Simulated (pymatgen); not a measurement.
# FeBiO₃: X-ray powder diffraction

FeBiO₃ is trigonal, space group R3c (No. 161). This is a computed pattern, not a measured one: kinematic X-ray intensities for Mo Kα radiation (0.7107 Å) from 0° to 25°, with the atoms at rest and neutral spherical atoms. Lines under 0.5 % of the strongest are left out. Each line is drawn as a peak 0.07° wide.

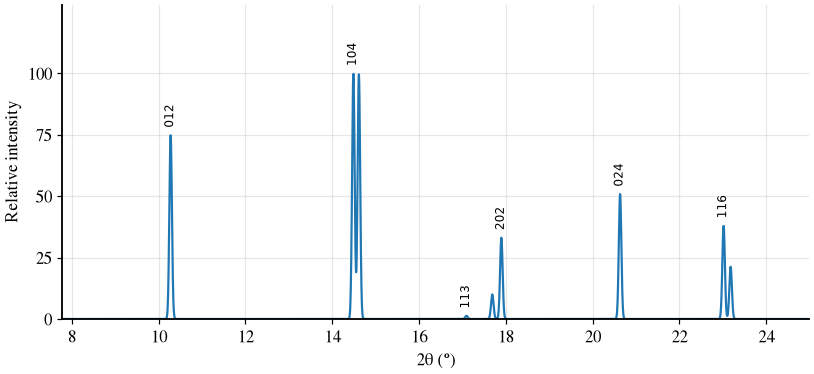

**Which spacing of lattice planes gives the strongest line?** d = λ / (2 sin θ) = 0.7107 / (2 × sin 7.245°) = 2.818 Å; the planes are (104).

**Where would the line at 20.64° stand with Cu Kα radiation (1.54184 Å)?** The spacing stays at 1.984 Å, so sin θ = 1.54184 / (2 × 1.984) = 0.3886 and 2θ = 45.7°.

**(110) stands at 14.62° and (006) at 17.69°. What are a and c of this trigonal cell?** (110) gives a = d√(4(h² + hk + k²)/3) = 2.794 × 2.000 = 5.59 Å; (006) gives c = 6d = 6 × 2.311 = 13.87 Å.

Measured cost: 2.2 s on 1 thread of Arm Neoverse N1, shared host (pymatgen, X-ray powder pattern, FeBiO3).
